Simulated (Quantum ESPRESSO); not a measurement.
**TiTe2 (P-3m1): phonons by level of theory**

How much do the vibrations of TiTe2 (P-3m1) move from one level of theory to another?

Main program and level: Quantum ESPRESSO 7.5; DFT LDA, scalar-relativistic, plane waves, GBRV ultrasoft pseudopotentials.

Experimental background.

“Switching of the topologically trivial and non-trivial quantum phase transitions in compressed 1T-TiTe2: Experiments and Theory” (2017, arxiv:1709.00815) quotes from earlier work for TiTe2, 1T, CdI2-type trigonal (single crystal): Raman mode (Eg, earlier experiment (Ref. 34)) 102 cm⁻¹ [literature value quoted from Ref. 34, single crystal]; Raman mode (A1g, earlier experiment (Ref. 34)) 145 cm⁻¹ [literature value quoted from Ref. 34, single crystal].

This is a report of a sequence of runs, with most program output left out.

## Step 1: Starting point

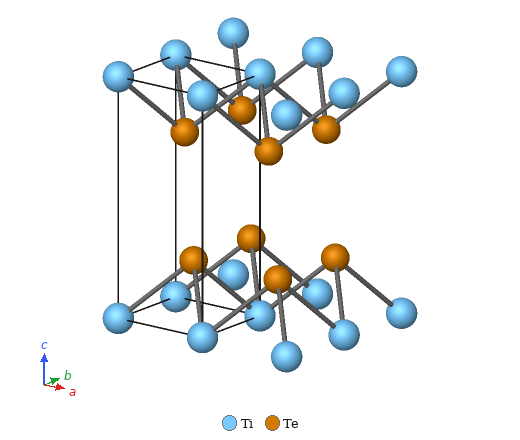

The cell as given, slightly off an axis (titanium blue, tellurium orange). 2×2×1 cells are drawn. Bonds to atoms that aren't drawn are left out. Some periodic images of atoms are drawn too.

Coordinates:

```cif
data_structure
_symmetry_space_group_name_H-M 'P-3m1'
_symmetry_Int_Tables_number 164
_cell_length_a 3.7770
_cell_length_b 3.7770
_cell_length_c 6.4980
_cell_angle_alpha 90.000
_cell_angle_beta 90.000
_cell_angle_gamma 120.000
_cell_volume 80.28
loop_
_atom_site_label
_atom_site_type_symbol
_atom_site_symmetry_multiplicity
_atom_site_Wyckoff_symbol
_atom_site_fract_x
_atom_site_fract_y
_atom_site_fract_z
_atom_site_occupancy
Ti1 Ti 1 a 0.00000 0.00000 0.00000 1
Te1 Te 2 d 0.66667 0.33333 0.26280 1
```

## Step 2: A probe with smearing

A cheap run with smearing and empty bands tells whether the crystal has a gap, which decides between fixed occupations and smearing later on.

The input, probe.in:

```
 &control
    calculation='scf',
    prefix='x',
    outdir='./tmp',
    pseudo_dir='./pseudo',
    tprnfor=.true.,
    tstress=.true.,
    verbosity='high',
 /
 &system
    ibrav=0,
    nat=3,
    ntyp=2,
    ecutwfc=40.0,
    ecutrho=240.0,
    occupations='smearing',
    smearing='gaussian',
    degauss=0.01,
 /
 &electrons
    conv_thr=1.0d-07,
    mixing_beta=0.7,
    electron_maxstep=100,
 /
ATOMIC_SPECIES
 Ti     47.8670  Ti.upf
 Te    127.6000  Te.upf
CELL_PARAMETERS angstrom
     3.777000000    0.000000000    0.000000000
    -1.888500000    3.270977950    0.000000000
     0.000000000    0.000000000    6.498000000
ATOMIC_POSITIONS crystal
 Ti     0.000000000   0.000000000   0.000000000
 Te     0.666666670   0.333333330   0.262800000
 Te     0.333333330   0.666666670   0.737200000
K_POINTS automatic
 6 6 4 0 0 0
```

Command:

```
> OMP_NUM_THREADS=1 mpirun -n 4 pw.x -nk 4 -in probe.in > probe.out
```

Run time: 7.1 s. Hardware: 4 MPI ranks of Arm Neoverse V1, shared host.

Numbers from this step:

```yaml
volume_per_atom: 26.76 Å³
pressure: -4.035 GPa
gap_on_the_k_mesh: 0 eV
```

No gap opens on this mesh, so smearing is kept; the start stands at -4.0 GPa.

## Step 3: Relaxing the cell and atoms

The relaxation runs at a cutoff a fifth above that of the response, since stress converges more slowly with the basis than frequencies do. Forces and stress are brought to rest with tight thresholds.

The input, relax.in:

```
 &control
    calculation='vc-relax',
    prefix='x',
    outdir='./tmp',
    pseudo_dir='./pseudo',
    tprnfor=.true.,
    tstress=.true.,
    forc_conv_thr=2.0d-05,
    etot_conv_thr=1.0d-07,
    nstep=40,
 /
 &system
    ibrav=0,
    nat=3,
    ntyp=2,
    ecutwfc=48,
    ecutrho=288.0,
    occupations='smearing',
    smearing='mv',
    degauss=0.02,
 /
 &electrons
    conv_thr=1.0d-11,
    mixing_beta=0.7,
    electron_maxstep=100,
 /
 &ions
 /
 &cell
    press_conv_thr=0.2,
 /
ATOMIC_SPECIES
 Ti     47.8670  Ti.upf
 Te    127.6000  Te.upf
CELL_PARAMETERS angstrom
     3.777000000    0.000000000    0.000000000
    -1.888500000    3.270977950    0.000000000
     0.000000000    0.000000000    6.498000000
ATOMIC_POSITIONS crystal
 Ti     0.000000000   0.000000000   0.000000000
 Te     0.666666670   0.333333330   0.262800000
 Te     0.333333330   0.666666670   0.737200000
K_POINTS automatic
 9 9 4 0 0 0
```

Command:

```
> OMP_NUM_THREADS=1 mpirun -n 4 pw.x -nk 4 -in relax.in > relax.out
```

Run time: 2.6 min. Hardware: 4 MPI ranks; 10 min of CPU time.

The steps of the relaxation:

| step | energy less that of the first step (eV) | largest force (eV/Å) | pressure (GPa) | volume (Å³) |
| --- | --- | --- | --- | --- |
| 1 | 0.0000 | 0.2796 | -3.98 | 80.28 |
| 2 | -0.0350 | 0.0598 | -2.55 | 78.66 |
| 3 | -0.0564 | 0.2275 | -0.42 | 76.37 |
| 4 | -0.0596 | 0.2452 | -0.06 | 75.80 |
| 5 | -0.0643 | 0.2084 | 0.22 | 75.09 |
| 6 | -0.0682 | 0.1075 | 0.27 | 74.41 |
| 7 | -0.0692 | 0.0311 | 0.09 | 74.24 |
| 8 | -0.0697 | 0.0011 | -0.04 | 74.26 |
| 9 | -0.0702 | 0.0225 | -0.16 | 74.27 |
| 10 | -0.0707 | 0.0320 | -0.21 | 74.22 |
| 11 | -0.0710 | 0.0226 | -0.13 | 74.09 |
| 12 | -0.0711 | 0.0084 | -0.05 | 74.03 |
| 13 | -0.0711 | 0.0001 | 0.00 | 74.00 |
| 14 | -0.0711 | 0.0000 | 0.00 | 74.00 |
| 15 | -0.0709 | 0.0001 | 0.00 | 74.00 |

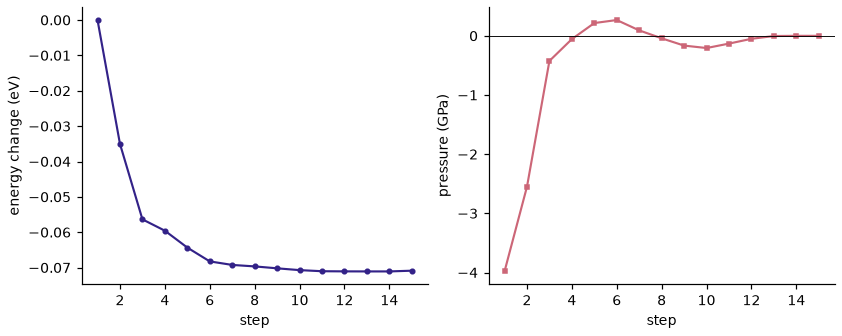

Energy and pressure along the relaxation.

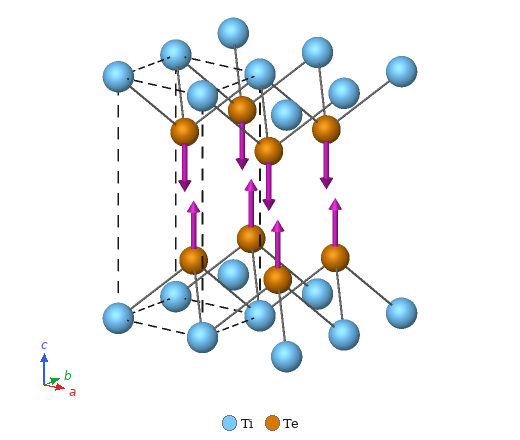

Displacements in the relaxation, exaggerated, measured against the changing cell; the longest in the cell stands for 0.04 Å. Bonds to atoms that aren't drawn are left out. 2×2×1 cells are drawn. Some periodic images of atoms are drawn too.

| conventional cell, symmetrised | before | after | change |
| --- | --- | --- | --- |
| a (Å) | 3.777 | 3.681 | -2.6 % |
| b (Å) | 3.777 | 3.681 | -2.6 % |
| c (Å) | 6.498 | 6.308 | -2.9 % |
| volume (Å³/atom) | 26.76 | 24.67 | -7.8 % |

The atoms that moved most (Å, as changes of fractional coordinates times the final cell):

| atom | dx | dy | dz | length |
| --- | --- | --- | --- | --- |
| Te2 | 0.000 | 0.000 | 0.043 | 0.043 |
| Te3 | 0.000 | 0.000 | -0.043 | 0.043 |

The relaxed structure:

```xyz
3
Lattice="3.6806 0.0000 0.0000 -1.8403 3.1875 0.0000 0.0000 0.0000 6.3078" Properties=species:S:1:pos:R:3 pbc="T T T"
Ti    0.0000    0.0000    0.0000
Te    1.8403    1.0625    1.7003
Te    0.0000    2.1250    4.6075
```

The last row of the table of steps is pw.x's closing run on a basis chosen anew for the final cell, so its energy can jump.

This step gave:

```yaml
volume_per_atom: 24.67 Å³
pressure: -6.67e-4 GPa
```

The volume changes by -7.8 % from the cell with which this run began.

## Step 4: Ground state

Perturbation theory inherits every error of the wavefunctions, so the threshold is set near the limit of the arithmetic. Smearing stays on, as the first look found no gap above 0.3 eV.

The input, scf.in:

```
 &control
    calculation='scf',
    prefix='x',
    outdir='./tmp',
    pseudo_dir='./pseudo',
    tprnfor=.true.,
    tstress=.true.,
 /
 &system
    ibrav=0,
    nat=3,
    ntyp=2,
    ecutwfc=40.0,
    ecutrho=240.0,
    occupations='smearing',
    smearing='mv',
    degauss=0.02,
 /
 &electrons
    conv_thr=1.0d-12,
    mixing_beta=0.7,
    electron_maxstep=100,
 /
ATOMIC_SPECIES
 Ti     47.8670  Ti.upf
 Te    127.6000  Te.upf
CELL_PARAMETERS angstrom
     3.680577596    0.000000000    0.000000000
    -1.840288798    3.187473698    0.000000000
     0.000000000    0.000000000    6.307794552
ATOMIC_POSITIONS crystal
 Ti     0.000000000   0.000000000   0.000000000
 Te     0.666666667   0.333333333   0.269553894
 Te     0.333333333   0.666666667   0.730446106
K_POINTS automatic
 9 9 4 0 0 0
```

Command:

```
> OMP_NUM_THREADS=1 mpirun -n 4 pw.x -nk 4 -in scf.in > scf.out
```

It took 14 s on 4 MPI ranks.

Numbers from this step:

```
pressure : -0.001 GPa
```

The cell stands at -0.001 GPa, close enough for phonons.

## Step 5: Zone-centre response

At q = 0 one unit cell holds all displacements; symmetry groups them into irreducible representations that are solved one by one. With smeared occupations no response to a homogeneous field can be asked.

The input, ph.in:

```
phonons
 &inputph
    prefix='x',
    outdir='./tmp',
    fildyn='g.dyn',
    tr2_ph=1.0d-18,
    alpha_mix(1)=0.4,
    nmix_ph=8,
 /
0.000000000000 0.000000000000 0.000000000000
```

Command:

```
> OMP_NUM_THREADS=1 mpirun -n 4 ph.x -nk 4 -in ph.in > ph.out
```

Elapsed: 3.9 min, on 4 MPI ranks; 15 min of CPU time.

This step gave:

| Property | Result |
| --- | --- |
| largest acoustic frequency at the zone centre before the sum rule | -5.37 cm⁻¹ |
| highest optical zone-centre mode (no LO-TO term) | 290.7 cm⁻¹ |
| lowest optical zone-centre mode | 104.9 cm⁻¹ |

The acoustic modes at Γ come out as far as 5.4 cm⁻¹ from zero, where they should vanish, a small numerical error.

## Step 6: Zone-centre analysis

A rigid shift of the crystal must cost nothing, but grids and finite bases break this; the acoustic sum rule is imposed before the matrix is diagonalised again.

The input, dynmat.in:

```
 &input
    fildyn='g.dyn',
    asr='crystal',
    fileig='dynmat.eig',
 /
```

Command:

```
> dynmat.x -in dynmat.in > dynmat.out
```

Run time: 0.46 s. Hardware: 1 thread.

Unit eigenvectors of the mass-weighted matrix after the sum rule; no LO-TO term. The modes at Γ (shares of kinetic energy by element, %):

| mode | frequency (cm⁻¹) | symmetry | Ti % | Te % |
| --- | --- | --- | --- | --- |
| 1 | 0.0 | acoustic | 16 | 84 |
| 2 | 0.0 | acoustic | 16 | 84 |
| 3 | 0.0 | acoustic | 16 | 84 |
| 4 | 104.9 | Eg | 0 | 100 |
| 5 | 104.9 | Eg | 0 | 100 |
| 6 | 151.3 | A1g | 0 | 100 |
| 7 | 195.0 | Eu | 84 | 16 |
| 8 | 195.0 | Eu | 84 | 16 |
| 9 | 290.7 | A2u | 84 | 16 |

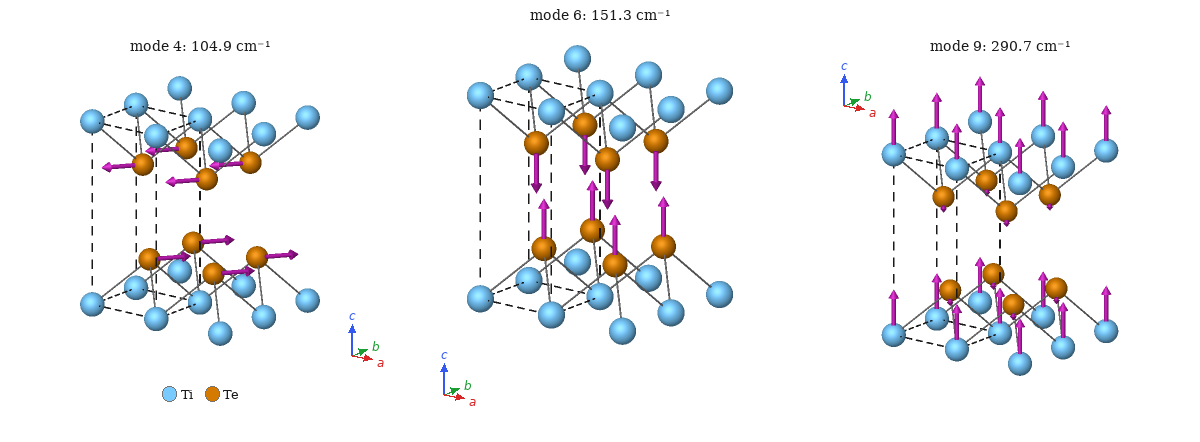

Displacement patterns of modes 4, 6 and 9 at Γ; arrows are exaggerated. Bonds to atoms that aren't drawn are left out. 2×2×1 cells are drawn. Some periodic images of atoms are drawn too.

The rule moves no optical mode by more than 0.1 cm⁻¹.

## Step 7: Relaxing the cell and atoms, PBE, GBRV ultrasoft

Each level has its own equilibrium cell, and frequencies belong to that cell.

The potential files change with the level, under the same file names as before.

This step: DFT PBE, scalar-relativistic, plane waves, GBRV ultrasoft pseudopotentials (Quantum ESPRESSO 7.5).

relax.in, as its differences from that of step 3:

```diff
@@ -35,9 +35,9 @@
 CELL_PARAMETERS angstrom
-     3.777000000    0.000000000    0.000000000
-    -1.888500000    3.270977950    0.000000000
-     0.000000000    0.000000000    6.498000000
+     3.680577596    0.000000000    0.000000000
+    -1.840288798    3.187473698    0.000000000
+     0.000000000    0.000000000    6.307794552
 ATOMIC_POSITIONS crystal
  Ti     0.000000000   0.000000000   0.000000000
- Te     0.666666670   0.333333330   0.262800000
- Te     0.333333330   0.666666670   0.737200000
+ Te     0.666666667   0.333333333   0.269553894
+ Te     0.333333333   0.666666667   0.730446106
 K_POINTS automatic
```

Command:

```
> OMP_NUM_THREADS=1 mpirun -n 4 pw.x -nk 4 -in relax.in > relax.out
```

The job ended after 3.1 min (4 MPI ranks; 12 min of CPU time).

Step by step:

| step | energy less that of the first step (eV) | largest force (eV/Å) | pressure (GPa) | volume (Å³) |
| --- | --- | --- | --- | --- |
| 1 | 0.0000 | 0.3229 | 5.60 | 74.00 |
| 2 | -0.0590 | 0.0060 | 3.01 | 76.13 |
| 3 | -0.0874 | 0.2736 | 0.66 | 78.66 |
| 4 | -0.0937 | 0.3018 | 0.06 | 79.65 |
| 5 | -0.0999 | 0.2746 | -0.27 | 80.53 |
| 6 | -0.1064 | 0.1984 | -0.39 | 81.42 |
| 7 | -0.1114 | 0.0582 | -0.26 | 82.39 |
| 8 | -0.1125 | 0.0051 | -0.09 | 82.53 |
| 9 | -0.1139 | 0.0481 | 0.14 | 82.57 |
| 10 | -0.1154 | 0.0764 | 0.33 | 82.63 |
| 11 | -0.1170 | 0.0633 | 0.36 | 82.83 |
| 12 | -0.1178 | 0.0229 | 0.19 | 83.20 |
| 13 | -0.1180 | 0.0007 | 0.04 | 83.51 |
| 14 | -0.1180 | 0.0018 | 0.00 | 83.62 |
| 15 | -0.1180 | 0.0007 | 0.00 | 83.64 |
| 16 | -0.1180 | 0.0001 | 0.00 | 83.64 |
| 17 | -0.1183 | 0.0003 | 0.00 | 83.64 |

| conventional cell, symmetrised | before | after | change |
| --- | --- | --- | --- |
| a (Å) | 3.681 | 3.785 | +2.8 % |
| b (Å) | 3.681 | 3.785 | +2.8 % |
| c (Å) | 6.308 | 6.740 | +6.9 % |
| volume (Å³/atom) | 24.67 | 27.88 | +13.0 % |

The atoms that moved most (Å, as changes of fractional coordinates times the final cell):

| atom | dx | dy | dz | length |
| --- | --- | --- | --- | --- |
| Te3 | 0.000 | 0.000 | 0.097 | 0.097 |
| Te2 | 0.000 | 0.000 | -0.097 | 0.097 |

Final coordinates:

```cif
data_structure
_symmetry_space_group_name_H-M 'P 1'
_symmetry_Int_Tables_number 1
_cell_length_a 3.7854
_cell_length_b 3.7854
_cell_length_c 6.7403
_cell_angle_alpha 90.000
_cell_angle_beta 90.000
_cell_angle_gamma 120.000
_cell_volume 83.64
loop_
_atom_site_label
_atom_site_type_symbol
_atom_site_fract_x
_atom_site_fract_y
_atom_site_fract_z
_atom_site_occupancy
Ti1 Ti 0.00000 0.00000 0.00000 1
Te2 Te 0.66667 0.33333 0.25511 1
Te3 Te 0.33333 0.66667 0.74489 1
```

Read from the output:

| Property | Result |
| --- | --- |
| volume per atom | 27.88 Å³ |
| pressure | -0.003000 GPa |

The volume changes by +13.0 % from the cell with which this run began.

## Step 8: Self-consistent run for the response, PBE, GBRV ultrasoft

scf.in, as its differences from that of step 4:

```diff
@@ -27,9 +27,9 @@
 CELL_PARAMETERS angstrom
-     3.680577596    0.000000000    0.000000000
-    -1.840288798    3.187473698    0.000000000
-     0.000000000    0.000000000    6.307794552
+     3.785364078    0.000000000    0.000000000
+    -1.892682039    3.278221455    0.000000000
+     0.000000000    0.000000000    6.740251424
 ATOMIC_POSITIONS crystal
  Ti     0.000000000   0.000000000   0.000000000
- Te     0.666666667   0.333333333   0.269553894
- Te     0.333333333   0.666666667   0.730446106
+ Te     0.666666667   0.333333333   0.255106155
+ Te     0.333333333   0.666666667   0.744893845
 K_POINTS automatic
```

Command:

```
> OMP_NUM_THREADS=1 mpirun -n 4 pw.x -nk 4 -in scf.in > scf.out
```

Elapsed: 16 s, on 4 MPI ranks.

Numbers from this step:

* pressure: 3.33e-4 GPa

## Step 9: Zone-centre response, PBE, GBRV ultrasoft

It starts from a fresh copy of the ground state of step 8.

ph.in is that of step 5.

Command:

```
> OMP_NUM_THREADS=1 mpirun -n 4 ph.x -nk 4 -in ph.in > ph.out
```

It took 5.1 min on 4 MPI ranks.

This step gave:

| Property | Result |
| --- | --- |
| largest acoustic frequency at the zone centre before the sum rule | -4.07 cm⁻¹ |
| highest optical zone-centre mode (no LO-TO term) | 263.8 cm⁻¹ |
| lowest optical zone-centre mode | 96.04 cm⁻¹ |

The acoustic modes at Γ come out as far as 4.1 cm⁻¹ from zero, where they should vanish, a small numerical error.

## Step 10: Zone-centre analysis, PBE, GBRV ultrasoft

dynmat.in is that of step 6.

Command:

```
> dynmat.x -in dynmat.in > dynmat.out
```

It took 0.5 s on 1 thread.

Unit eigenvectors of the mass-weighted matrix after the sum rule; no LO-TO term. Modes at Γ, with each element's share of the kinetic energy:

| mode | frequency (cm⁻¹) | symmetry | Ti % | Te % |
| --- | --- | --- | --- | --- |
| 1 | 0.0 | acoustic | 16 | 84 |
| 2 | 0.0 | acoustic | 16 | 84 |
| 3 | 0.0 | acoustic | 16 | 84 |
| 4 | 96.0 | Eg | 0 | 100 |
| 5 | 96.0 | Eg | 0 | 100 |
| 6 | 137.5 | A1g | 0 | 100 |
| 7 | 165.7 | Eu | 84 | 16 |
| 8 | 165.7 | Eu | 84 | 16 |
| 9 | 263.8 | A2u | 84 | 16 |

With PBE and GBRV ultrasoft the highest optical mode lies at 264 cm⁻¹, -9.2 % from the first level, in a cell 13.0 % larger.

## Step 11: Check by a frozen phonon, PBE, GBRV ultrasoft

The atoms are moved along one mode, by 0.015 Å at most in any Cartesian component, and the restoring forces give its frequency without the response code: a check of the response kernel of this functional.

The input, frozen.in:

```
 &control
    calculation='scf',
    prefix='x',
    outdir='./tmp',
    pseudo_dir='./pseudo',
    tprnfor=.true.,
 /
 &system
    ibrav=0,
    nat=3,
    ntyp=2,
    ecutwfc=40.0,
    ecutrho=240.0,
    occupations='smearing',
    smearing='mv',
    degauss=0.02,
 /
 &electrons
    conv_thr=1.0d-11,
    mixing_beta=0.7,
    electron_maxstep=100,
 /
ATOMIC_SPECIES
 Ti     47.8670  Ti.upf
 Te    127.6000  Te.upf
CELL_PARAMETERS angstrom
     3.785364078    0.000000000    0.000000000
    -1.892682039    3.278221455    0.000000000
     0.000000000    0.000000000    6.740251424
ATOMIC_POSITIONS crystal
 Ti     0.000000000   0.000000000   0.002225436
 Te     0.666666667   0.333333333   0.254688747
 Te     0.333333333   0.666666667   0.744476437
K_POINTS automatic
 9 9 4 0 0 0
```

Command:

```
> OMP_NUM_THREADS=1 mpirun -n 4 pw.x -nk 4 -in frozen.in > frozen.out
```

It took 15 s on 4 MPI ranks.

This step gave:

| Item | Value |
| --- | --- |
| frequency from the forces | 263.8 cm⁻¹ |
| frequency from linear response | 263.8 cm⁻¹ |

The forces give 263.8 cm⁻¹ against 263.8 cm⁻¹ from linear response after the sum rule.

## Step 12: A frozen mode, PBE, GBRV ultrasoft

frozen.in, as its differences from that of step 11:

```diff
@@ -30,5 +30,5 @@
 ATOMIC_POSITIONS crystal
- Ti     0.000000000   0.000000000   0.002225436
- Te     0.666666667   0.333333333   0.254688747
- Te     0.333333333   0.666666667   0.744476437
+ Ti     0.000000000   0.000000000   0.000000000
+ Te     0.666394793   0.337908985   0.255106155
+ Te     0.333605207   0.662091015   0.744893845
 K_POINTS automatic
```

The job ended after 45 s (4 MPI ranks).

This step gave:

```
frequency from the forces      : 95.9 cm⁻¹
frequency from linear response : 96 cm⁻¹
```

The forces give 95.9 cm⁻¹ against 96.0 cm⁻¹ from linear response after the sum rule.

## Step 13: Relaxing the cell and atoms, PBEsol, GBRV ultrasoft

The potential files change with the level, under the same file names as before.

This step: DFT PBEsol, scalar-relativistic, plane waves, GBRV ultrasoft pseudopotentials (Quantum ESPRESSO 7.5).

relax.in is that of step 7.

Command:

```
> OMP_NUM_THREADS=1 mpirun -n 4 pw.x -nk 4 -in relax.in > relax.out
```

Wall time 2.3 min (4 MPI ranks).

Step by step:

| step | energy less that of the first step (eV) | largest force (eV/Å) | pressure (GPa) | volume (Å³) |
| --- | --- | --- | --- | --- |
| 1 | 0.0000 | 0.1877 | 1.96 | 74.00 |
| 2 | -0.0079 | 0.0546 | 1.02 | 74.74 |
| 3 | -0.0107 | 0.0625 | 0.14 | 75.53 |
| 4 | -0.0110 | 0.0644 | 0.06 | 75.66 |
| 5 | -0.0112 | 0.0593 | 0.03 | 75.75 |
| 6 | -0.0114 | 0.0485 | 0.00 | 75.86 |
| 7 | -0.0117 | 0.0308 | -0.01 | 76.01 |
| 8 | -0.0119 | 0.0037 | -0.02 | 76.21 |
| 9 | -0.0119 | 0.0022 | -0.02 | 76.25 |
| 10 | -0.0120 | 0.0066 | -0.01 | 76.27 |
| 11 | -0.0120 | 0.0077 | 0.00 | 76.29 |
| 12 | -0.0120 | 0.0039 | 0.01 | 76.28 |
| 13 | -0.0120 | 0.0008 | 0.00 | 76.26 |
| 14 | -0.0120 | 0.0000 | 0.00 | 76.26 |
| 15 | -0.0121 | 0.0000 | 0.00 | 76.26 |

| conventional cell, symmetrised | before | after | change |
| --- | --- | --- | --- |
| a (Å) | 3.681 | 3.709 | +0.8 % |
| b (Å) | 3.681 | 3.709 | +0.8 % |
| c (Å) | 6.308 | 6.399 | +1.5 % |
| volume (Å³/atom) | 24.67 | 25.42 | +3.0 % |

Final coordinates:

```xyz
3
Lattice="3.7094 0.0000 0.0000 -1.8547 3.2125 0.0000 0.0000 0.0000 6.3994" Properties=species:S:1:pos:R:3 pbc="T T T"
Ti    0.0000    0.0000    0.0000
Te    1.8547    1.0708    1.7150
Te    0.0000    2.1416    4.6844
```

Numbers from this step:

| Quantity | Value |
| --- | --- |
| volume per atom | 25.42 Å³ |
| pressure | -3.33e-4 GPa |

The volume changes by +3.0 % from the cell with which this run began.

## Step 14: Self-consistent run for the response, PBEsol, GBRV ultrasoft

scf.in, as its differences from that of step 8:

```diff
@@ -27,9 +27,9 @@
 CELL_PARAMETERS angstrom
-     3.785364078    0.000000000    0.000000000
-    -1.892682039    3.278221455    0.000000000
-     0.000000000    0.000000000    6.740251424
+     3.709433224    0.000000000    0.000000000
+    -1.854716612    3.212463405    0.000000000
+     0.000000000    0.000000000    6.399440851
 ATOMIC_POSITIONS crystal
  Ti     0.000000000   0.000000000   0.000000000
- Te     0.666666667   0.333333333   0.255106155
- Te     0.333333333   0.666666667   0.744893845
+ Te     0.666666667   0.333333333   0.267998747
+ Te     0.333333333   0.666666667   0.732001253
 K_POINTS automatic
```

Command:

```
> OMP_NUM_THREADS=1 mpirun -n 4 pw.x -nk 4 -in scf.in > scf.out
```

Wall time 16 s (4 MPI ranks); 63 s of CPU time.

Numbers from this step:

```yaml
pressure: 0.001667 GPa
```

(Part 1 of 2 ends here.)

[Host names and launcher messages were left out of these logs when they were recorded.]

[Logs are printed without paths, hosts, clocks, repeated set-up lines and the standing remarks that a program may print on its own settings, such as how far it seeks lower states.]

[Hosts, paths, dates, database ids (printed as entryN), source tags and the programs' standing remarks are cut or masked in the printed files.]
